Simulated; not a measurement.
**AlBSi2H6: molecular dynamics**

AlBSi2H6, computed with RKS r2SCAN-d3bj/def2-SVP.

The geometry comes from this level: PBE0-D4/def2-TZVP. Figures and captions count atoms from 1; the log counts them from 0 in places.

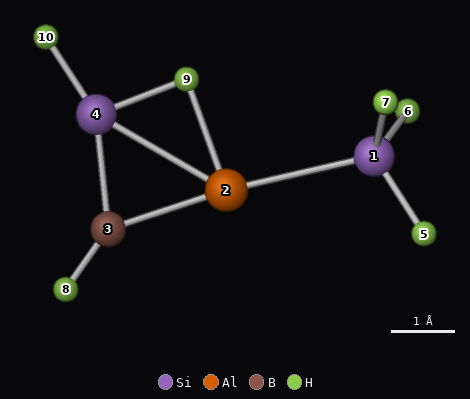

Figure 1. The starting structure (ball-and-stick view, seen at a tilt; atoms are numbered from 1 in the order of the input). Sticks mark near contacts. Bond lengths as drawn: Al–B 2.01 Å, Al–H 1.90 Å, Al–Si 2.44 to 2.45 Å, B–H 1.18 Å, B–Si 1.85 Å and H–Si 1.49 to 1.56 Å.

Results in brief:

```json
{"quantity": "outcome", "value": "finished"}
{"quantity": "mean temperature over the second half", "value": "287 K"}
{"quantity": "trajectory", "value": "20 steps, 20 fs"}
{"quantity": "ensemble", "value": "nve"}
{"quantity": "temperature in the input", "value": "500 K"}
{"quantity": "time step", "value": "1 fs"}
{"quantity": "potential energy (last step)", "value": "−23113.7182 eV"}
{"quantity": "mean-field energy (last step)", "value": "−23113.6563 eV"}
{"quantity": "dispersion energy (last step)", "value": "−0.0620 eV"}
{"quantity": "SCF solution under orbital rotations (last step)", "value": "stable"}
{"quantity": "largest force (length of the vector) (last step)", "value": "0.849 eV/Å"}
{"quantity": "dipole moment (last step)", "value": "1.89 D"}
{"quantity": "hardware", "value": "2 threads of Arm Neoverse V2, 23 GiB of memory available, shared host"}
{"quantity": "wall time", "value": "59 s (CPU time 1.9 min)"}
{"quantity": "peak memory", "value": "0.46 GiB"}
```

Remarks:

The program warns: the dispersion correction has no parameters fitted for this combination and takes those fitted for r2SCAN with other terms. So short a trajectory is not equilibrated.

The input:
```yaml
crystal:
  periodic: [false, false, false]
  atoms:
    - {symbol: Si, position_ang: [-1.545441, 1.289548, -1.101271]}
    - {symbol: Al, position_ang: [-0.171365, -0.524462, -0.191143]}
    - {symbol: B, position_ang: [0.846815, -2.129050, 0.461618]}
    - {symbol: Si, position_ang: [1.747771, -0.745671, 1.299406]}
    - {symbol: H, position_ang: [-2.598813, 0.742782, -1.999992]}
    - {symbol: H, position_ang: [-2.209849, 2.043081, -0.002540]}
    - {symbol: H, position_ang: [-0.706098, 2.238531, -1.883287]}
    - {symbol: H, position_ang: [0.901541, -3.310510, 0.395526]}
    - {symbol: H, position_ang: [1.005216, 0.550451, 0.836012]}
    - {symbol: H, position_ang: [2.813321, -0.205900, 2.188672]}
basis:
  gaussian: {orbitals: def2-SVP}
hamiltonian: {xc: {name: r2SCAN}, dispersion: d3bj}
md: {timestep: 1 fs, n_steps: 20, ensemble: nve, temperature: 500, initial_velocities: maxwell_boltzmann, seed: 119}
```

Launch command:
```bash
dft run in.yaml --threads 2 --pin off --events-out ev --progress --plain --max-ram 4352MiB
```

The program's output:
```
Warning: the engine holds no damping parameters fitted to this dispersion correction and functional, so the run takes those fitted to r2scan beside the three-body term, which d3bj leaves out (hamiltonian.dispersion, under Limitations)
Functional definition: r2SCAN
  name "r2SCAN"
  cite "Furness, Kaplan, Ning, Perdew & Sun, J. Phys. Chem. Lett. 11, 8208 (2020) doi:10.1021/acs.jpclett.0c02405"
  cite "Furness, Kaplan, Ning, Perdew & Sun, J. Phys. Chem. Lett. 11, 9248 (2020) doi:10.1021/acs.jpclett.0c03077"
  parent r2scan
  parameter k0 = 0.174
  parameter k1 = 0.065
  parameter a1 = 4.9479
  exchange = r2scan_x(k0 = k0, k1 = k1, a1 = a1)
  correlation = r2scan_c
1087 factors; their error is unknown
mean field evaluation 1: about -23106.0500 eV, gradient 4.5e1 eV
mean field evaluation 2: about -23090.7098 eV, gradient 6.6e1 eV
mean field evaluation 4: about -23113.8408 eV, gradient 4.2e0 eV
mean field evaluation 8: about -23113.9136 eV, gradient 1.5e-1 eV
mean field evaluation 16: about -23113.8311 eV, gradient 7.4e-5 eV
mean field -23113.83112516 eV, -849.4176267323 hartree, gradient 1.3e-5 eV, S^2 0.000000; 0 other end points of the search recorded, 0 dependent functions left out
the calculation of the forces begins
reference -23113.83113703 eV, -849.4176271682 hartree; 26, 26 occupied and 72, 72 virtual orbitals, 1087 factors
md step     0: t =     0.00 fs  T =   500.0 K  F+E_penalty+E_count = -23113.89425910 eV  E_kin = 0.517040 eV  conserved = -23113.37721911 eV  (28 SCF iters)
these checks for a lower state are left out or cut short: starts, cluster_reference, orbital_swaps, neighbouring_geometries, increment
1087 factors; their error is unknown
mean field -23113.82036813 eV, -849.4172314186 hartree, gradient 1.6e-5 eV, S^2 0.000000; 0 other end points of the search recorded, 0 dependent functions left out
[... from here on the field's lines of each further geometry are left out, up to the last ...]
md step     1: t =     1.00 fs  T =   489.6 K  F+E_penalty+E_count = -23113.88334629 eV  E_kin = 0.506276 eV  conserved = -23113.37707019 eV  (30 SCF iters, 3 dispersion substeps)
md step     2: t =     2.00 fs  T =   461.2 K  F+E_penalty+E_count = -23113.85368333 eV  E_kin = 0.476957 eV  conserved = -23113.37672607 eV  (30 SCF iters, 3 dispersion substeps)
md step     3: t =     3.00 fs  T =   420.0 K  F+E_penalty+E_count = -23113.81058174 eV  E_kin = 0.434283 eV  conserved = -23113.37629846 eV  (30 SCF iters, 3 dispersion substeps)
md step     4: t =     4.00 fs  T =   372.2 K  F+E_penalty+E_count = -23113.76081408 eV  E_kin = 0.384894 eV  conserved = -23113.37591984 eV  (30 SCF iters, 3 dispersion substeps)
md step     5: t =     5.00 fs  T =   323.8 K  F+E_penalty+E_count = -23113.71052728 eV  E_kin = 0.334873 eV  conserved = -23113.37565442 eV  (30 SCF iters, 3 dispersion substeps)
md step     6: t =     6.00 fs  T =   279.2 K  F+E_penalty+E_count = -23113.66415768 eV  E_kin = 0.288678 eV  conserved = -23113.37548007 eV  (30 SCF iters, 3 dispersion substeps)
md step     7: t =     7.00 fs  T =   241.1 K  F+E_penalty+E_count = -23113.62465944 eV  E_kin = 0.249322 eV  conserved = -23113.37533744 eV  (30 SCF iters, 3 dispersion substeps)
md step     8: t =     8.00 fs  T =   212.0 K  F+E_penalty+E_count = -23113.59443086 eV  E_kin = 0.219257 eV  conserved = -23113.37517347 eV  (30 SCF iters, 3 dispersion substeps)
md step     9: t =     9.00 fs  T =   194.5 K  F+E_penalty+E_count = -23113.57611114 eV  E_kin = 0.201107 eV  conserved = -23113.37500369 eV  (30 SCF iters, 3 dispersion substeps)
md step    10: t =    10.00 fs  T =   190.9 K  F+E_penalty+E_count = -23113.57229894 eV  E_kin = 0.197356 eV  conserved = -23113.37494262 eV  (30 SCF iters, 3 dispersion substeps)
md step    11: t =    11.00 fs  T =   201.8 K  F+E_penalty+E_count = -23113.58381680 eV  E_kin = 0.208697 eV  conserved = -23113.37511953 eV  (29 SCF iters, 3 dispersion substeps)
md step    12: t =    12.00 fs  T =   224.7 K  F+E_penalty+E_count = -23113.60784525 eV  E_kin = 0.232330 eV  conserved = -23113.37551538 eV  (29 SCF iters, 3 dispersion substeps)
md step    13: t =    13.00 fs  T =   253.7 K  F+E_penalty+E_count = -23113.63827212 eV  E_kin = 0.262339 eV  conserved = -23113.37593358 eV  (30 SCF iters, 3 dispersion substeps)
md step    14: t =    14.00 fs  T =   282.8 K  F+E_penalty+E_count = -23113.66860851 eV  E_kin = 0.292425 eV  conserved = -23113.37618384 eV  (30 SCF iters, 3 dispersion substeps)
md step    15: t =    15.00 fs  T =   308.0 K  F+E_penalty+E_count = -23113.69480337 eV  E_kin = 0.318545 eV  conserved = -23113.37625866 eV  (30 SCF iters, 3 dispersion substeps)
md step    16: t =    16.00 fs  T =   328.0 K  F+E_penalty+E_count = -23113.71542411 eV  E_kin = 0.339129 eV  conserved = -23113.37629471 eV  (30 SCF iters, 3 dispersion substeps)
md step    17: t =    17.00 fs  T =   341.7 K  F+E_penalty+E_count = -23113.72971279 eV  E_kin = 0.353316 eV  conserved = -23113.37639716 eV  (30 SCF iters, 3 dispersion substeps)
md step    18: t =    18.00 fs  T =   347.7 K  F+E_penalty+E_count = -23113.73604067 eV  E_kin = 0.359508 eV  conserved = -23113.37653239 eV  (29 SCF iters, 3 dispersion substeps)
md step    19: t =    19.00 fs  T =   344.1 K  F+E_penalty+E_count = -23113.73238304 eV  E_kin = 0.355811 eV  conserved = -23113.37657229 eV  (30 SCF iters, 3 dispersion substeps)
the calculation of the forces begins
reference -23113.65626208 eV, -849.4112006324 hartree; 26, 26 occupied and 72, 72 virtual orbitals, 1087 factors
1087 factors; their error is unknown
mean field evaluation 192: about -23113.6562 eV, gradient 1.3e-2 eV
mean field -23113.65625013 eV, -849.4112001934 hartree, gradient 1.5e-5 eV, S^2 0.000000; 1 other end points of the search recorded, 0 dependent functions left out
the calculation of the forces begins
reference -23113.65626208 eV, -849.4112006324 hartree; 26, 26 occupied and 72, 72 virtual orbitals, 1087 factors
md step    20: t =    20.00 fs  T =   330.6 K  F+E_penalty+E_count = -23113.71823272 eV  E_kin = 0.341823 eV  conserved = -23113.37640927 eV  (29 SCF iters, 3 dispersion substeps)
```

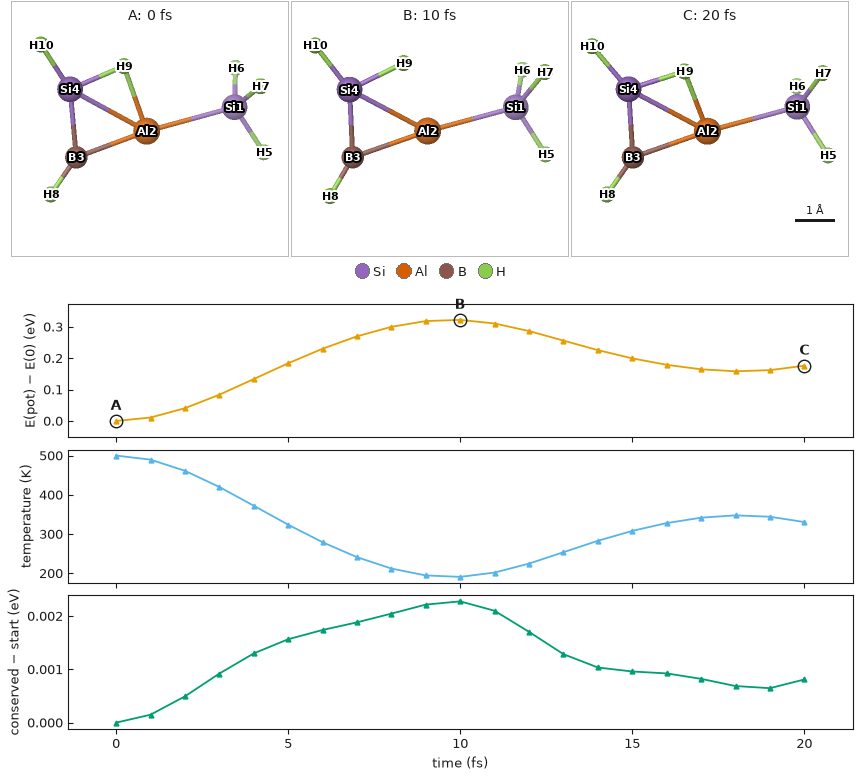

Figure 2. Frames of the molecular dynamics (ball-and-stick, seen at a tilt) above the curves, on which the letters mark them. The trajectory kept here has 21 frames over 20 fs. The temperature starts at 500 K, ranges from 191 to 500 K and averages 287 K over the second half. The potential energy ends 0.176 eV above its first value. The conserved quantity stays within 0.0023 eV. After an unweighted best fit of the last frame on the first, the root-mean-square displacement is 0.27 Å.

```
Total energy: -23113.71824466 eV, -849.4134784503 hartree
Atom 0 at    -1.597320     1.337966    -1.129473 Å, force     0.048529    -0.557449    -0.190523 eV/Å
Atom 1 at    -0.174227    -0.513350    -0.201442 Å, force     0.364064    -0.573633     0.111427 eV/Å
Atom 2 at     0.862710    -2.185850     0.550769 Å, force    -0.547420     0.483041    -0.432593 eV/Å
Atom 3 at     1.807311    -0.767880     1.302157 Å, force    -0.185894    -0.638655     0.065417 eV/Å
Atom 4 at    -2.364790     0.769350    -2.301575 Å, force     0.144147     0.073393     0.173866 eV/Å
Atom 5 at    -2.627306     1.676012    -0.092856 Å, force     0.129175     0.228121    -0.045902 eV/Å
Atom 6 at    -0.815975     2.514057    -1.649901 Å, force    -0.131090    -0.058255     0.247026 eV/Å
Atom 7 at     0.779252    -3.385515     0.587429 Å, force     0.011103     0.123695     0.030809 eV/Å
Atom 8 at     1.188847     0.462125     0.603622 Å, force     0.160633     0.576418     0.227240 eV/Å
Atom 9 at     2.737996    -0.396150     2.416360 Å, force     0.006753     0.343325    -0.186766 eV/Å
Dipole moment:    -0.074334     0.385451    -0.021996 e Å
```

Trajectory as extended XYZ (Å, eV, eV/Å), 10 of the 21 frames kept, from step=0 to step=20:
```
10
Properties=species:S:1:pos:R:3:forces:R:3 step=0 time_fs=0.0 energy=-23113.89426 temperature=500.0
Si   -1.5454    1.2895   -1.1013    0.0751  -0.1028   0.0471
Al   -0.1714   -0.5245   -0.1911   -0.0683   0.0806  -0.0445
B     0.8468   -2.1290    0.4616   -0.1033   0.0664  -0.0739
Si    1.7478   -0.7457    1.2994    0.1158   0.0171   0.0925
H    -2.5988    0.7428   -2.0000   -0.0927  -0.0507  -0.0795
H    -2.2098    2.0431   -0.0025   -0.0624   0.0759   0.1037
H    -0.7061    2.2385   -1.8833    0.0775   0.0937  -0.0728
H     0.9015   -3.3105    0.3955    0.0280  -0.3390  -0.0108
H     1.0052    0.5505    0.8360   -0.0608   0.0950  -0.0398
H     2.8133   -0.2059    2.1887    0.0911   0.0638   0.0780
10
Properties=species:S:1:pos:R:3:forces:R:3 step=2 time_fs=2.0 energy=-23113.85368 temperature=461.2
Si   -1.5499    1.2905   -1.1046    0.0440   0.0591  -0.1542
Al   -0.1747   -0.5207   -0.1937    0.1747  -0.1180   0.0834
B     0.8575   -2.1400    0.4811   -0.3215  -0.1287  -0.3580
Si    1.7510   -0.7489    1.2969    0.4179   0.0014   0.3581
H    -2.5881    0.7362   -2.0319    0.0395   0.0184   0.0111
H    -2.2244    2.0719   -0.0471   -0.2612   0.0041   0.3663
H    -0.7557    2.3331   -1.8148    0.1765  -0.0831  -0.2115
H     0.8965   -3.3377    0.3904   -0.0109   0.0983   0.0719
H     1.0874    0.5639    0.8371   -0.3610   0.1641  -0.2216
H     2.7982   -0.2248    2.2215    0.1020  -0.0155   0.0545
10
Properties=species:S:1:pos:R:3:forces:R:3 step=4 time_fs=4.0 energy=-23113.76081 temperature=372.2
Si   -1.5543    1.2915   -1.1081    0.0106   0.4670  -0.2504
Al   -0.1777   -0.5172   -0.1961    0.3626  -0.2842   0.1796
B     0.8671   -2.1514    0.4993   -0.5011  -0.2234  -0.6025
Si    1.7548   -0.7522    1.2948    0.6389   0.1061   0.5839
H    -2.5758    0.7303   -2.0634    0.1497   0.0903   0.0930
H    -2.2486    2.1006   -0.0781   -0.3224  -0.1896   0.4135
H    -0.7988    2.4242   -1.7541    0.1612  -0.3937  -0.2390
H     0.8911   -3.3614    0.3879   -0.0363   0.4197   0.1501
H     1.1561    0.5832    0.8299   -0.5137   0.1011  -0.3073
H     2.7869   -0.2443    2.2563    0.0504  -0.0932  -0.0209
10
Properties=species:S:1:pos:R:3:forces:R:3 step=7 time_fs=7.0 energy=-23113.62466 temperature=241.1
Si   -1.5609    1.2944   -1.1139   -0.1092   1.1734  -0.0106
Al   -0.1813   -0.5127   -0.1992    0.5592  -0.4590   0.2826
B     0.8780   -2.1696    0.5225   -0.6595   0.3202  -0.7865
Si    1.7621   -0.7567    1.2933    0.6779   0.3762   0.6767
H    -2.5467    0.7282   -2.1039    0.1580   0.1202   0.0882
H    -2.3066    2.1265   -0.0972   -0.1751  -0.5896   0.1841
H    -0.8523    2.5291   -1.6801    0.1311  -0.7753  -0.2435
H     0.8802   -3.3686    0.3954   -0.0548   0.2027   0.1833
H     1.2227    0.6163    0.7977   -0.4941  -0.2501  -0.2356
H     2.7727   -0.2805    2.3060   -0.0335  -0.1187  -0.1388
10
Properties=species:S:1:pos:R:3:forces:R:3 step=9 time_fs=9.0 energy=-23113.57611 temperature=194.5
Si   -1.5655    1.2983   -1.1178   -0.1935   1.3497   0.2769
Al   -0.1827   -0.5105   -0.2008    0.6390  -0.5327   0.3258
B     0.8824   -2.1806    0.5345   -0.6880   0.9346  -0.7996
Si    1.7681   -0.7592    1.2934    0.5345   0.4484   0.5696
H    -2.5197    0.7325   -2.1266    0.0694   0.0768  -0.0056
H    -2.3546    2.1179   -0.0997   -0.0485  -0.7487   0.0322
H    -0.8815    2.5641   -1.6424    0.1893  -0.7812  -0.2816
H     0.8705   -3.3621    0.4090   -0.0676  -0.2269   0.1565
H     1.2432    0.6286    0.7645   -0.4032  -0.4661  -0.1150
H     2.7621   -0.3101    2.3331   -0.0315  -0.0538  -0.1591
10
Properties=species:S:1:pos:R:3:forces:R:3 step=11 time_fs=11.0 energy=-23113.58382 temperature=201.8
Si   -1.5704    1.3039   -1.1214   -0.2709   1.1411   0.5210
Al   -0.1832   -0.5090   -0.2019    0.6761  -0.5838   0.3442
B     0.8843   -2.1884    0.5437   -0.6868   1.2335  -0.7982
Si    1.7749   -0.7610    1.2943    0.3207   0.3662   0.3861
H    -2.4900    0.7396   -2.1496   -0.0284   0.0116  -0.1158
H    -2.4046    2.0810   -0.1007    0.0222  -0.7439  -0.0273
H    -0.9032    2.5698   -1.6156    0.3144  -0.5445  -0.3445
H     0.8581   -3.3638    0.4286   -0.0759  -0.4076   0.1443
H     1.2482    0.6234    0.7269   -0.2965  -0.5318   0.0093
H     2.7505   -0.3417    2.3543    0.0252   0.0592  -0.1191
10
Properties=species:S:1:pos:R:3:forces:R:3 step=13 time_fs=13.0 energy=-23113.63827 temperature=253.7
Si   -1.5756    1.3111   -1.1243   -0.3494   0.5962   0.6106
Al   -0.1827   -0.5084   -0.2025    0.6687  -0.6210   0.3341
B     0.8838   -2.1918    0.5500   -0.6909   0.9746  -0.8090
Si    1.7821   -0.7624    1.2957    0.1043   0.1570   0.1992
H    -2.4613    0.7472   -2.1769   -0.0661  -0.0320  -0.1658
H    -2.4540    2.0160   -0.1025    0.0212  -0.5859   0.0069
H    -0.9129    2.5551   -1.6019    0.4601  -0.1462  -0.3963
H     0.8429   -3.3797    0.4538   -0.0623  -0.1165   0.1626
H     1.2420    0.5983    0.6896   -0.1883  -0.4126   0.1086
H     2.7399   -0.3710    2.3710    0.1028   0.1864  -0.0508
10
Properties=species:S:1:pos:R:3:forces:R:3 step=16 time_fs=16.0 energy=-23113.71542 temperature=328.0
Si   -1.5843    1.3232   -1.1271   -0.3382  -0.2688   0.3423
Al   -0.1803   -0.5091   -0.2026    0.5769  -0.6538   0.2647
B     0.8784   -2.1912    0.5541   -0.6938   0.3069  -0.7408
Si    1.7931   -0.7641    1.2984   -0.1030  -0.2723   0.0521
H    -2.4222    0.7565   -2.2288    0.0247  -0.0080  -0.0540
H    -2.5272    1.8798   -0.1037   -0.0375  -0.1998   0.1115
H    -0.8939    2.5264   -1.6093    0.4691   0.2565  -0.2937
H     0.8161   -3.4061    0.5033   -0.0096   0.4773   0.1503
H     1.2203    0.5349    0.6421   -0.0349   0.0347   0.1864
H     2.7318   -0.4004    2.3929    0.1462   0.3274  -0.0188
10
Properties=species:S:1:pos:R:3:forces:R:3 step=18 time_fs=18.0 energy=-23113.73604 temperature=347.7
Si   -1.5907    1.3309   -1.1283   -0.1671  -0.5062   0.0238
Al   -0.1776   -0.5108   -0.2022    0.4754  -0.6414   0.1912
B     0.8717   -2.1889    0.5535   -0.6476   0.2231  -0.6042
Si    1.8003   -0.7656    1.3002   -0.1515  -0.5220   0.0550
H    -2.3955    0.7622   -2.2667    0.1098   0.0409   0.0806
H    -2.5773    1.7772   -0.0998   -0.0047   0.0404   0.0888
H    -0.8590    2.5173   -1.6287    0.2169   0.1623  -0.0471
H     0.7975   -3.4045    0.5436    0.0135   0.4757   0.0926
H     1.2034    0.4916    0.6189    0.0627   0.3675   0.2055
H     2.7332   -0.4051    2.4063    0.0928   0.3596  -0.0861
10
Properties=species:S:1:pos:R:3:forces:R:3 step=20 time_fs=20.0 energy=-23113.71823 temperature=330.6
Si   -1.5973    1.3380   -1.1295    0.0485  -0.5574  -0.1905
Al   -0.1742   -0.5133   -0.2014    0.3641  -0.5736   0.1114
B     0.8627   -2.1858    0.5508   -0.5474   0.4830  -0.4326
Si    1.8073   -0.7679    1.3022   -0.1859  -0.6387   0.0654
H    -2.3648    0.7693   -2.3016    0.1441   0.0734   0.1739
H    -2.6273    1.6760   -0.0929    0.1292   0.2281  -0.0459
H    -0.8160    2.5141   -1.6499   -0.1311  -0.0583   0.2470
H     0.7793   -3.3855    0.5874    0.0111   0.1237   0.0308
H     1.1888    0.4621    0.6036    0.1606   0.5764   0.2272
H     2.7380   -0.3962    2.4164    0.0068   0.3433  -0.1868
```

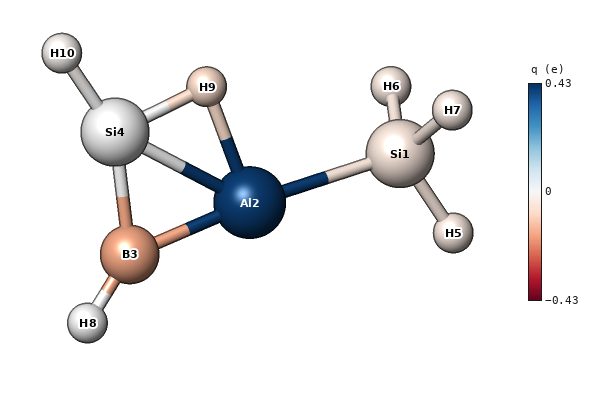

Figure 3. Mulliken charges, as the colour of each atom (ball-and-stick view, seen at a tilt; atoms are numbered from 1 in the order of the input). By element: Si −0.05 to 0.00, Al +0.41, B −0.17 and H −0.08 to 0.00 e.
